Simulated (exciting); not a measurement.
# The Br K edge of RbBr, electron and core hole interacting

RbBr, cubic, space group Pm3̄m (No. 221); a = 4.126 Å. The absorbing Br atom has eight Rb at 3.57 Å and six Br at 4.13 Å as nearest neighbours. The all-electron program exciting solved the Bethe–Salpeter equation for the Br K edge on LDA bands, with 31 empty bands on 4 × 4 × 4 k-points and a Lorentzian half width of 1.26 eV. One curve leaves out the interaction between the excited electron and the core hole.

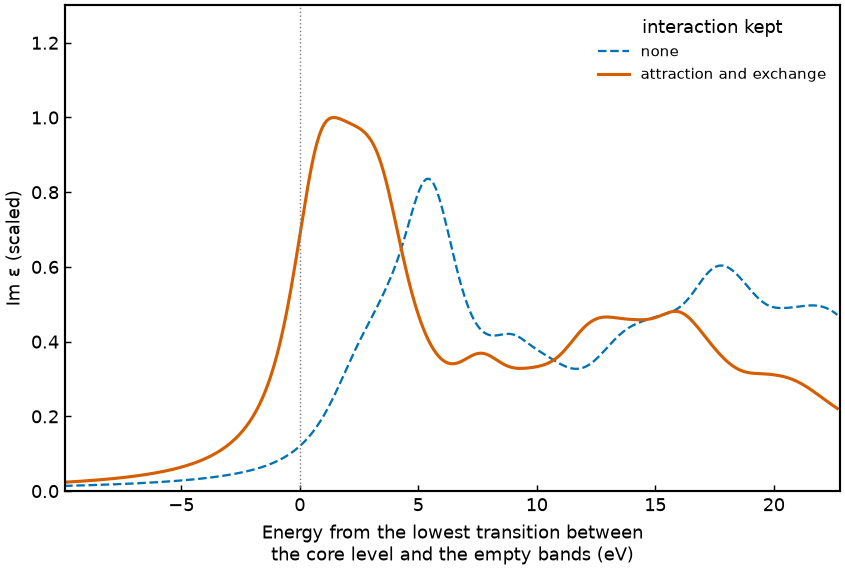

In the range drawn the curve without any interaction is highest at 5.4 eV, the one with the full interaction at 1.4 eV. Of the absorption drawn, the part below 3 eV rises from 11 to 34 %: the attraction between the electron and the hole moves weight down. The first bright line lies 0.2 eV below the plot's zero, too little on such a mesh to tell whether the core hole binds the electron. On 64 k-points such energies aren't converged. Leaving out the exchange part of the interaction changes the curve by at most 1 % of its height. Small wiggles at higher energy come partly from the coarse mesh. Absolute edge energies aren't given, since Kohn–Sham levels miss them by far. This is not the usual form of RbBr, which has the space group Fm3̄m.

Values given without a source come from calculations.

Wall times in the study that this comes from, which may hold more runs than are used here (exciting, LDA, LAPW, RbBr, 2 atoms, k-mesh 4×4×4), on shared hosts:

| run | empty bands | hardware | runs | wall time |
| --- | --- | --- | --- | --- |
| SCF | – | 4 MPI ranks of Arm Neoverse V2 | 2 | 16 to 20 s each |
| core-level BSE | 31 | 4 MPI ranks of Arm Neoverse V2 | 1 | 14 min |
| independent-particle core spectrum, from stored matrix elements | 31 | 4 threads of Arm Neoverse V2 | 1 | 1.5 s |
| core-level BSE without exchange, from stored matrix elements | 31 | 4 threads of Arm Neoverse V2 | 1 | 42 s |

Each time is that of one step. Some steps read the files of earlier runs, which need not all be listed here.
